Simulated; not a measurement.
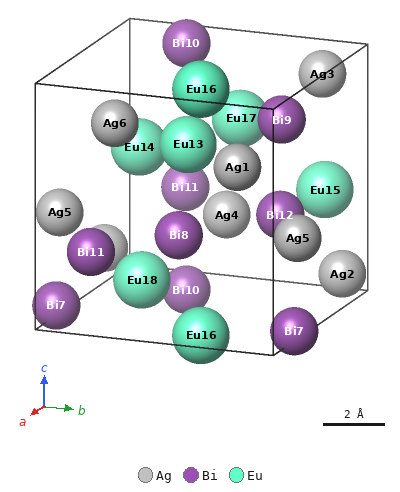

The input geometry (spheres-only view of the cell of the calculation, seen slightly off an axis; atoms are numbered from 1 in the order of the input). An atom can appear more than once, as a periodic image.

# EuAgBi: geometry relaxation (part 1 of 5)

EuAgBi (disordered cell, 18 atoms in the cell), computed with DFT PBE, scalar-relativistic, plane waves, PAW, spin-polarised.

The structure derives from an entry of the Crystallography Open Database. It belongs to a series of runs on one base structure; here: the quenched cell relaxed, volume free. Figures and captions count atoms from 1; the log counts them from 0 in places.

**The program's output**
```
Eu: projections on atomic orbitals take those of the free atom [Kr 4d10] 4f7 5s2 5p6 5d0 6s2, of charge +0.00 (hamiltonian.pseudopotentials.projection_atoms); the dataset's partial waves leave at most 1.0e-3 of an orbital's norm unspanned inside its sphere
Engine: dft, aarch64-unknown-linux-gnu
Pseudopotentials: kind: paw
Pseudopotential: Ag, paw, valence charge 19, recommended cutoff 420 eV (normal), Ag.paw
Pseudopotential: Bi, paw, valence charge 15, recommended cutoff 420 eV (normal), Bi.paw
Pseudopotential: Eu, paw, valence charge 17, recommended cutoff 420 eV (normal), Eu.paw
Functional definition: PBE
  parameter kappa = 0.804
  parameter beta = 0.06672455060314922
  exchange = pbe_x(kappa = kappa, mu = beta*pi^2/3)
  correlation = pbe_c(beta = beta)
Crystal: 18 atoms, lattice volume = 597.231 Å³
Basis set: ecut = 420 eV, 11753 PW (Γ), exchange–correlation on 120×120×120 points (8 copies of the dense FFT grid, shifted against one another)
Bands: 211, of which v1, the nominal top of the filled ones, is band 153 counted from 1 (152 counted from 0)
Symmetry: 1 space group operations
Space group: P1 (ITA 1), of the structure as read, at distance tolerance 8.4e-5 Å
Magnetic group: BNS 1.1 (UNI 1), of the structure as read, at distance tolerance 8.4e-5 Å
k-points: 1
Non-local potential: Ag, projectors of the file, l = 0: 3, l = 1: 2, l = 2: 2, l = 3: 1
Non-local potential: Bi, projectors of the file, l = 0: 2, l = 1: 2, l = 2: 2, l = 3: 2
Non-local potential: Eu, projectors of the file, l = 0: 3, l = 1: 2, l = 2: 2, l = 3: 3
PAW form: soft (Blöchl's): semilocal exchange-correlation on the pseudo side does not see the compensation charge
PAW one-centre angular grid: Ag, 590 points (default); XC on 64 Gauss nodes
PAW one-centre angular grid: Bi, 590 points (default); XC on 64 Gauss nodes
PAW one-centre angular grid: Eu, 590 points (default); XC on 64 Gauss nodes
Initial density: superposition of atomic densities (chi_scale 0.1, normalization cell)
Starting moments: Σ|m| = 45.42 μB on 6 of 18 sites
Initial wavefunctions: pseudopotential atomic-orbital guess
Functional: x = pbe(κ = 0.804, μ = 0.2195149727645171), c = pbe(β = 0.06672455060314922)
SCF iter   1: F=—  HF=-172518.522145 eV  |F-HF|=—  |Δ(HF+E_count)|=         —  Δρ=1.98e-1 (↑1.98e-1 ↓1.43e-1)  dr2=4.67e1  dr2_m=1.56e2  M=44.673 μB ∫|m|=46.658 μB  β_m=1.00  ethr=3.10e-3  ⟨swp⟩=6.0  Hψ=1371  notcnv=0  defer=4
preconditioner: auto → Kerker (q_TF=auto, 2.441 Å⁻¹)  [metal: Δε(μ)=0.022 eV  Ē_g=12.244 eV  σ=0.050 eV  W_gap=0.24  n_scr=146 (ndim 8)  ℏωp=23.8 eV  f_vac=0.024  D(μ)=26.30/eV (n_scr^D=250)]
spin=Collinear: Kerker preconditioning applied to the charge; magnetization (m = ρ↑ − ρ↓) channel mixes plain (no charge-response kernel on spin).
SCF iter   2: F=—  HF=-172483.726351 eV  |F-HF|=—  |Δ(HF+E_count)|=    3.48e1  Δρ=3.72e-2 (↑3.72e-2 ↓1.95e-2)  dr2=1.03e1  dr2_m=3.65e0  M=42.002 μB ∫|m|=44.322 μB  β_m=1.00  ethr=3.10e-3  ⟨swp⟩=3.5  Hψ=984  notcnv=0  defer=58
preconditioner: auto → Resta (q_TF=auto, 2.441 Å⁻¹)  ε∞=4.5  [insulator: Δε(μ)=0.215 eV  Ē_g=12.806 eV  σ=0.050 eV  W_gap=1.00  n_scr=146 (ndim 8)  ℏωp=23.8 eV  f_vac=0.023  D(μ)=0.22/eV (n_scr^D=0)  ε∞_Penn≈4.5]
spin=Collinear: Resta preconditioning applied to the charge; magnetization (m = ρ↑ − ρ↓) channel mixes plain (no charge-response kernel on spin).
SCF iter   3: F=—  HF=-172495.041032 eV  |F-HF|=—  |Δ(HF+E_count)|=    1.13e1  Δρ=8.34e-3 (↑8.34e-3 ↓5.34e-3)  dr2=1.97e0  dr2_m=5.34e-2  M=42.000 μB ∫|m|=43.493 μB  β_m=1.00  ethr=3.10e-3  ⟨swp⟩=5.5  Hψ=834  notcnv=0  defer=66
SCF iter   4: F=—  HF=-172510.270492 eV  |F-HF|=—  |Δ(HF+E_count)|=    1.52e1  Δρ=3.97e-3 (↑3.97e-3 ↓3.92e-3)  dr2=2.75e-1  dr2_m=3.83e-2  M=42.000 μB ∫|m|=43.203 μB  β_m=0.30  ethr=6.44e-4  ⟨swp⟩=5.5  Hψ=877  notcnv=0  defer=66
SCF iter   5: F=—  HF=-172518.506164 eV  |F-HF|=—  |Δ(HF+E_count)|=    8.24e0  Δρ=4.94e-3 (↑4.94e-3 ↓4.05e-3)  dr2=1.73e-1  dr2_m=8.49e-2  M=42.000 μB ∫|m|=43.097 μB  β_m=0.30  ethr=8.97e-5  ⟨swp⟩=6.5  Hψ=817  notcnv=0  defer=65
SCF iter   6: F=—  HF=-172522.031970 eV  |F-HF|=—  |Δ(HF+E_count)|=    3.53e0  Δρ=4.54e-3 (↑4.54e-3 ↓3.73e-3)  dr2=7.35e-2  dr2_m=8.20e-2  M=42.000 μB ∫|m|=43.047 μB  β_m=0.30  ethr=5.64e-5  ⟨swp⟩=7.0  Hψ=816  notcnv=0  defer=64
SCF iter   7: F=—  HF=-172523.997259 eV  |F-HF|=—  |Δ(HF+E_count)|=    1.97e0  Δρ=3.54e-3 (↑3.54e-3 ↓3.25e-3)  dr2=1.72e-2  dr2_m=6.02e-2  M=42.000 μB ∫|m|=43.031 μB  β_m=0.30  ethr=2.40e-5  ⟨swp⟩=5.0  Hψ=849  notcnv=0  defer=67
SCF iter   8: F=—  HF=-172524.886792 eV  |F-HF|=—  |Δ(HF+E_count)|=   8.90e-1  Δρ=3.28e-3 (↑3.28e-3 ↓2.70e-3)  dr2=1.24e-2  dr2_m=4.74e-2  M=42.000 μB ∫|m|=43.016 μB  β_m=0.30  ethr=5.62e-6  ⟨swp⟩=5.5  Hψ=754  notcnv=0  defer=65
Mixer restart at iter 8: flushing history
spin-set hold released at iteration 8 (site moments contracting): the magnetisation degrees of freedom join the quasi-Newton model from the next iteration; the mixer history was flushed
SCF iter   9: F=—  HF=-172525.303990 eV  |F-HF|=—  |Δ(HF+E_count)|=   4.17e-1  Δρ=2.24e-3 (↑2.05e-3 ↓2.24e-3)  dr2=5.91e-3  dr2_m=2.41e-2  M=42.000 μB ∫|m|=43.038 μB  β_m=0.65  ethr=4.06e-6  ⟨swp⟩=4.5  Hψ=749  notcnv=0  defer=65
SCF iter  10: F=—  HF=-172525.929897 eV  |F-HF|=—  |Δ(HF+E_count)|=   6.26e-1  Δρ=3.17e-2 (↑3.17e-2 ↓4.61e-4)  dr2=7.14e0  dr2_m=1.39e0  M=42.000 μB ∫|m|=42.622 μB  β_m=0.37  ethr=1.93e-6  ⟨swp⟩=6.0  Hψ=1100  notcnv=0  defer=65  recentre
SCF iter  11: F=—  HF=-172525.731699 eV  |F-HF|=—  |Δ(HF+E_count)|=   1.98e-1  Δρ=2.93e-3 (↑2.93e-3 ↓6.75e-4)  dr2=6.54e-2  dr2_m=1.31e-2  M=42.000 μB ∫|m|=43.039 μB  β_m=0.28  ethr=1.93e-6  ⟨swp⟩=8.5  Hψ=974  notcnv=0  defer=60
SCF iter  12: F=—  HF=-172525.726284 eV  |F-HF|=—  |Δ(HF+E_count)|=   5.41e-3  Δρ=1.00e-3 (↑1.00e-3 ↓6.52e-4)  dr2=1.01e-2  dr2_m=2.09e-3  M=42.000 μB ∫|m|=43.052 μB  β_m=0.43  ethr=1.93e-6  ⟨swp⟩=5.0  Hψ=1023  notcnv=0  defer=62
SCF iter  13: F=—  HF=-172525.726904 eV  |F-HF|=—  |Δ(HF+E_count)|=   6.20e-4  Δρ=9.51e-4 (↑9.51e-4 ↓2.90e-4)  dr2=5.32e-3  dr2_m=1.69e-3  M=42.000 μB ∫|m|=43.035 μB  β_m=0.38  ethr=1.93e-6  ⟨swp⟩=5.0  Hψ=603  notcnv=0  defer=62
SCF iter  14: F=—  HF=-172525.726798 eV  |F-HF|=—  |Δ(HF+E_count)|=   1.06e-4  Δρ=6.29e-4 (↑6.29e-4 ↓2.19e-4)  dr2=2.75e-3  dr2_m=7.06e-4  M=42.000 μB ∫|m|=43.041 μB  β_m=0.32  ethr=1.74e-6  ⟨swp⟩=6.0  Hψ=744  notcnv=0  defer=60
SCF iter  15: F=—  HF=-172525.726858 eV  |F-HF|=—  |Δ(HF+E_count)|=   6.01e-5  Δρ=3.62e-4 (↑3.62e-4 ↓1.05e-4)  dr2=9.15e-4  dr2_m=2.24e-4  M=42.000 μB ∫|m|=43.042 μB  β_m=0.38  ethr=9.00e-7  ⟨swp⟩=2.0  Hψ=464  notcnv=0  defer=60
SCF iter  16: F=—  HF=-172525.726924 eV  |F-HF|=—  |Δ(HF+E_count)|=   6.57e-5  Δρ=3.08e-4 (↑3.08e-4 ↓3.96e-5)  dr2=6.65e-4  dr2_m=1.41e-4  M=42.000 μB ∫|m|=43.041 μB  β_m=0.29  ethr=2.99e-7  ⟨swp⟩=4.5  Hψ=432  notcnv=0  defer=60
SCF iter  17: F=—  HF=-172525.726936 eV  |F-HF|=—  |Δ(HF+E_count)|=   1.23e-5  Δρ=1.89e-4 (↑1.89e-4 ↓2.31e-5)  dr2=2.82e-4  dr2_m=4.81e-5  M=42.000 μB ∫|m|=43.043 μB  β_m=0.36  ethr=2.17e-7  ⟨swp⟩=2.0  Hψ=389  notcnv=0  defer=60
SCF iter  18: F=—  HF=-172525.726936 eV  |F-HF|=—  |Δ(HF+E_count)|=   6.77e-7  Δρ=9.77e-5 (↑9.77e-5 ↓1.53e-5)  dr2=7.78e-5  dr2_m=1.27e-5  M=42.000 μB ∫|m|=43.046 μB  β_m=0.31  ethr=9.20e-8  ⟨swp⟩=2.5  Hψ=419  notcnv=0  defer=60
SCF iter  19: F=—  HF=-172525.726790 eV  |F-HF|=—  |Δ(HF+E_count)|=   1.46e-4  Δρ=2.84e-5 (↑2.84e-5 ↓1.18e-5)  dr2=1.06e-5  dr2_m=9.75e-7  M=42.000 μB ∫|m|=43.046 μB  β_m=0.44  ethr=2.54e-8  ⟨swp⟩=2.0  Hψ=574  notcnv=0  defer=60
SCF iter  20: F=—  HF=-172525.726793 eV  |F-HF|=—  |Δ(HF+E_count)|=   3.10e-6  Δρ=1.24e-5 (↑1.24e-5 ↓8.48e-6)  dr2=2.63e-6  dr2_m=3.04e-7  M=42.000 μB ∫|m|=43.047 μB  β_m=0.62  ethr=3.45e-9  ⟨swp⟩=2.0  Hψ=522  notcnv=0  defer=60
SCF iter  21: F=—  HF=-172525.726796 eV  |F-HF|=—  |Δ(HF+E_count)|=   2.99e-6  Δρ=3.87e-5 (↑3.87e-5 ↓4.51e-6)  dr2=1.12e-5  dr2_m=2.14e-6  M=42.000 μB ∫|m|=43.047 μB  β_m=0.62  ethr=8.60e-10  ⟨swp⟩=2.0  Hψ=618  notcnv=0  defer=60
SCF iter  22: F=—  HF=-172525.726795 eV  |F-HF|=—  |Δ(HF+E_count)|=   5.55e-7  Δρ=4.72e-6 (↑4.72e-6 ↓1.51e-6)  dr2=2.72e-7  dr2_m=2.80e-8  M=42.000 μB ∫|m|=43.047 μB  β_m=0.62  ethr=8.60e-10  ⟨swp⟩=2.0  Hψ=617  notcnv=0  defer=60
SCF iter  23: F=—  HF=-172525.726795 eV  |F-HF|=—  |Δ(HF+E_count)|=   1.60e-7  Δρ=7.15e-6 (↑7.15e-6 ↓6.93e-7)  dr2=3.26e-7  dr2_m=6.99e-8  M=42.000 μB ∫|m|=43.047 μB  β_m=0.46  ethr=8.89e-11  ⟨swp⟩=2.0  Hψ=620  notcnv=0  defer=60
SCF iter  24: F=—  HF=-172525.726795 eV  |F-HF|=—  |Δ(HF+E_count)|=   1.88e-8  Δρ=6.21e-6 (↑6.21e-6 ↓7.01e-7)  dr2=2.89e-7  dr2_m=5.24e-8  M=42.000 μB ∫|m|=43.047 μB  β_m=0.34  ethr=8.89e-11  ⟨swp⟩=2.0  Hψ=584  notcnv=0  defer=60
SCF iter  25: F=-172525.726795 eV  HF=-172525.726795 eV  |F-HF|=3.00e-8  |Δ(HF+E_count)|=   1.42e-8  Δρ=2.44e-6 (↑2.44e-6 ↓6.18e-7)  dr2=4.71e-8  dr2_m=8.66e-9  M=42.000 μB ∫|m|=43.047 μB  ethr=3.27e-11  ⟨swp⟩=12.0  Hψ=2131  notcnv=0
SCF 1 converged in 25 iterations: F = -172525.726795 eV  dr2 = 4.71e-8
  greatest PAW one-centre occupation: 1.001 electrons in one spin orbital (limit 2), on the Eu atom at site 13 (counted from 0), in its partial waves of l = 0
relax step   1: F+E_penalty+E_count = -172525.72679542 eV  Δ(F+E_penalty+E_count) = +0.000e0 eV  max|allowed force component| = 1.358e0 eV/Å  Δτ_max = 0.0000 Å  P = -0.526 GPa  Ω = 597.231 Å³  fix = [alpha, beta, gamma, b/a, c/a]  reactions: b/a +1.602, c/a -0.771 GPa; alpha +0.007, beta +0.733, gamma -0.636 GPa/rad  (25 SCF iters, dr2 threshold 1.00e-7 eV, accepted)
Crystal: 18 atoms, lattice volume = 586.646 Å³
Basis set: ecut = 420 eV, 11459 PW (Γ), exchange–correlation on 120×120×120 points (8 copies of the dense FFT grid, shifted against one another)
Initial density: handed on by an earlier stage of this run
Starting moments: Σ|m| = 45.42 μB on 6 of 18 sites; this step starts from the density that it was given
Initial wavefunctions: those handed on with the density
iter 1 solved again at ethr=4.65e-4 eV; its pass at ethr=3.10e-3 eV (dr2=1.42e0 eV) is discarded
SCF iter   1: F=—  HF=-172517.930281 eV  |F-HF|=—  |Δ(HF+E_count)|=         —  Δρ=5.98e-2 (↑5.98e-2 ↓4.60e-2)  dr2=1.42e0  dr2_m=1.50e1  M=42.000 μB ∫|m|=43.146 μB  β_m=0.30  ethr=4.65e-4  ⟨swp⟩=2.5  Hψ=2231  notcnv=0
preconditioner: auto → Resta (q_TF=auto, 2.448 Å⁻¹)  ε∞=4.2  [insulator: Δε(μ)=0.406 eV  Ē_g=13.537 eV  σ=0.050 eV  W_gap=1.00  n_scr=146 (ndim 8)  ℏωp=24.0 eV  f_vac=0.036  D(μ)=0.00/eV (n_scr^D=0)  ε∞_Penn≈4.2]
spin=Collinear: Resta preconditioning applied to the charge; magnetization (m = ρ↑ − ρ↓) channel mixes plain (no charge-response kernel on spin).
SCF iter   2: F=—  HF=-172522.152699 eV  |F-HF|=—  |Δ(HF+E_count)|=    4.22e0  Δρ=4.15e-2 (↑4.15e-2 ↓3.38e-2)  dr2=3.23e-1  dr2_m=7.59e0  M=42.000 μB ∫|m|=43.048 μB  β_m=0.64  ethr=4.64e-4  ⟨swp⟩=3.0  Hψ=841  notcnv=0
SCF iter   3: F=—  HF=-172527.310708 eV  |F-HF|=—  |Δ(HF+E_count)|=    5.16e0  Δρ=1.50e-2 (↑1.50e-2 ↓4.02e-3)  dr2=1.54e0  dr2_m=3.63e-1  M=42.000 μB ∫|m|=43.161 μB  β_m=0.51  ethr=1.06e-4  ⟨swp⟩=4.0  Hψ=1199  notcnv=0  defer=31
SCF iter   4: F=—  HF=-172527.032009 eV  |F-HF|=—  |Δ(HF+E_count)|=   2.79e-1  Δρ=5.22e-3 (↑5.22e-3 ↓1.84e-3)  dr2=1.96e-1  dr2_m=4.39e-2  M=42.000 μB ∫|m|=42.943 μB  β_m=0.46  ethr=1.06e-4  ⟨swp⟩=3.5  Hψ=923  notcnv=0  defer=31
SCF iter   5: F=—  HF=-172527.025025 eV  |F-HF|=—  |Δ(HF+E_count)|=   6.98e-3  Δρ=3.13e-3 (↑3.13e-3 ↓7.00e-4)  dr2=7.37e-2  dr2_m=1.40e-2  M=42.000 μB ∫|m|=42.983 μB  β_m=0.37  ethr=6.39e-5  ⟨swp⟩=2.0  Hψ=714  notcnv=0  defer=64
SCF iter   6: F=—  HF=-172527.019217 eV  |F-HF|=—  |Δ(HF+E_count)|=   5.81e-3  Δρ=1.39e-3 (↑1.39e-3 ↓3.86e-4)  dr2=1.40e-2  dr2_m=2.88e-3  M=42.000 μB ∫|m|=43.007 μB  β_m=0.38  ethr=2.41e-5  ⟨swp⟩=5.5  Hψ=482  notcnv=0  defer=65
SCF iter   7: F=—  HF=-172527.018027 eV  |F-HF|=—  |Δ(HF+E_count)|=   1.19e-3  Δρ=3.52e-4 (↑3.52e-4 ↓1.75e-4)  dr2=9.06e-4  dr2_m=2.25e-4  M=42.000 μB ∫|m|=42.995 μB  β_m=0.43  ethr=4.57e-6  ⟨swp⟩=2.0  Hψ=483  notcnv=0  defer=66
SCF iter   8: F=—  HF=-172527.018163 eV  |F-HF|=—  |Δ(HF+E_count)|=   1.36e-4  Δρ=4.65e-4 (↑4.65e-4 ↓8.05e-5)  dr2=1.48e-3  dr2_m=3.07e-4  M=42.000 μB ∫|m|=42.988 μB  β_m=0.43  ethr=2.96e-7  ⟨swp⟩=3.5  Hψ=667  notcnv=0  defer=66
SCF iter   9: F=—  HF=-172527.018057 eV  |F-HF|=—  |Δ(HF+E_count)|=   1.06e-4  Δρ=1.86e-4 (↑1.86e-4 ↓4.67e-5)  dr2=2.79e-4  dr2_m=4.76e-5  M=42.000 μB ∫|m|=42.991 μB  β_m=0.38  ethr=2.96e-7  ⟨swp⟩=2.0  Hψ=595  notcnv=0  defer=66
SCF iter  10: F=—  HF=-172527.018052 eV  |F-HF|=—  |Δ(HF+E_count)|=   5.63e-6  Δρ=9.60e-5 (↑9.60e-5 ↓3.33e-5)  dr2=7.87e-5  dr2_m=1.24e-5  M=42.000 μB ∫|m|=42.993 μB  β_m=0.35  ethr=9.13e-8  ⟨swp⟩=1.5  Hψ=470  notcnv=0  defer=66
SCF iter  11: F=—  HF=-172527.018057 eV  |F-HF|=—  |Δ(HF+E_count)|=   5.21e-6  Δρ=4.52e-5 (↑4.52e-5 ↓1.91e-5)  dr2=2.13e-5  dr2_m=2.97e-6  M=42.000 μB ∫|m|=42.991 μB  β_m=0.49  ethr=2.57e-8  ⟨swp⟩=1.5  Hψ=429  notcnv=0  defer=66
SCF iter  12: F=—  HF=-172527.018065 eV  |F-HF|=—  |Δ(HF+E_count)|=   7.77e-6  Δρ=6.26e-5 (↑6.26e-5 ↓9.91e-6)  dr2=3.20e-5  dr2_m=5.17e-6  M=42.000 μB ∫|m|=42.991 μB  β_m=0.36  ethr=6.97e-9  ⟨swp⟩=2.0  Hψ=614  notcnv=0  defer=66
SCF iter  13: F=—  HF=-172527.018063 eV  |F-HF|=—  |Δ(HF+E_count)|=   1.92e-6  Δρ=1.14e-5 (↑1.14e-5 ↓7.10e-6)  dr2=1.97e-6  dr2_m=1.99e-7  M=42.000 μB ∫|m|=42.991 μB  β_m=0.43  ethr=6.97e-9  ⟨swp⟩=1.5  Hψ=467  notcnv=0  defer=66
SCF iter  14: F=—  HF=-172527.018064 eV  |F-HF|=—  |Δ(HF+E_count)|=   1.06e-6  Δρ=2.41e-5 (↑2.41e-5 ↓3.52e-6)  dr2=4.16e-6  dr2_m=8.12e-7  M=42.000 μB ∫|m|=42.991 μB  β_m=0.43  ethr=5.88e-10  ⟨swp⟩=10.5  Hψ=1966  notcnv=0
SCF iter  15: F=-172527.018063 eV  HF=-172527.018064 eV  |F-HF|=6.41e-7  |Δ(HF+E_count)|=   2.49e-7  Δρ=1.02e-5 (↑1.02e-5 ↓3.71e-6)  dr2=8.45e-7  dr2_m=1.65e-7  M=42.000 μB ∫|m|=42.991 μB  ethr=5.88e-10  ⟨swp⟩=2.5  Hψ=1191  notcnv=0
SCF 2 converged in 15 iterations: F = -172527.018063 eV  dr2 = 8.45e-7
[... from here on the iterations of each SCF are left out, up to the last one ...]
relax step   2: F+E_penalty+E_count = -172527.01806305 eV  Δ(F+E_penalty+E_count) = -1.291e0 eV  max|allowed force component| = 6.376e-1 eV/Å  Δτ_max = 0.1947 Å  P = -0.653 GPa  Ω = 586.646 Å³  energy of the carried Pulay correction = +3.673e-3 eV  fix = [alpha, beta, gamma, b/a, c/a]  reactions: b/a +1.805, c/a -0.623 GPa; alpha +0.084, beta +0.733, gamma -0.822 GPa/rad  (15 SCF iters, dr2 threshold 1.80e-6 eV, accepted)
[... from here on the SCF iterations and repeated set-up lines of each step are left out, up to the last step ...]
SCF 3 converged in 16 iterations: F = -172527.850944 eV  dr2 = 1.14e-6
relax step   3: F+E_penalty+E_count = -172527.85094355 eV  Δ(F+E_penalty+E_count) = -8.329e-1 eV  max|allowed force component| = 3.686e-1 eV/Å  Δτ_max = 0.1986 Å  P = +0.059 GPa  Ω = 570.615 Å³  energy of the carried Pulay correction = +9.450e-3 eV  fix = [alpha, beta, gamma, b/a, c/a]  reactions: b/a +2.051, c/a -0.635 GPa; alpha -0.035, beta +0.742, gamma -0.735 GPa/rad  (16 SCF iters, dr2 threshold 1.80e-6 eV, accepted)
SCF 4 converged in 16 iterations: F = -172528.239937 eV  dr2 = 1.12e-6
relax step   4: F+E_penalty+E_count = -172528.23993722 eV  Δ(F+E_penalty+E_count) = -3.890e-1 eV  max|allowed force component| = 3.127e-1 eV/Å  Δτ_max = 0.1907 Å  P = +0.101 GPa  Ω = 567.049 Å³  energy of the carried Pulay correction = +1.077e-2 eV  fix = [alpha, beta, gamma, b/a, c/a]  reactions: b/a +2.070, c/a -0.594 GPa; alpha -0.247, beta +0.558, gamma -0.531 GPa/rad  (16 SCF iters, dr2 threshold 1.80e-6 eV, accepted)
SCF 5 converged in 16 iterations: F = -172528.478724 eV  dr2 = 1.23e-6
relax step   5: F+E_penalty+E_count = -172528.47872362 eV  Δ(F+E_penalty+E_count) = -2.388e-1 eV  max|allowed force component| = 2.509e-1 eV/Å  Δτ_max = 0.1952 Å  P = -0.012 GPa  Ω = 566.165 Å³  energy of the carried Pulay correction = +1.110e-2 eV  fix = [alpha, beta, gamma, b/a, c/a]  reactions: b/a +1.939, c/a -0.551 GPa; alpha -0.338, beta +0.503, gamma -0.254 GPa/rad  (16 SCF iters, dr2 threshold 1.80e-6 eV, accepted)
SCF 6 converged in 14 iterations: F = -172528.711376 eV  dr2 = 1.23e-6
```

Timing: the PBE cell relaxation behind this (18 atoms in its input) needed 3.6 min of wall time on 8 threads of Arm Neoverse V1, with a peak memory of 1.2 GiB. Launch command: `dft run input.yaml --threads 8 --pin off --max-ram 14336MiB --backend cpu --events-out ev --progress --plain --runs-dir out`. The host was shared, and the program was a development build.
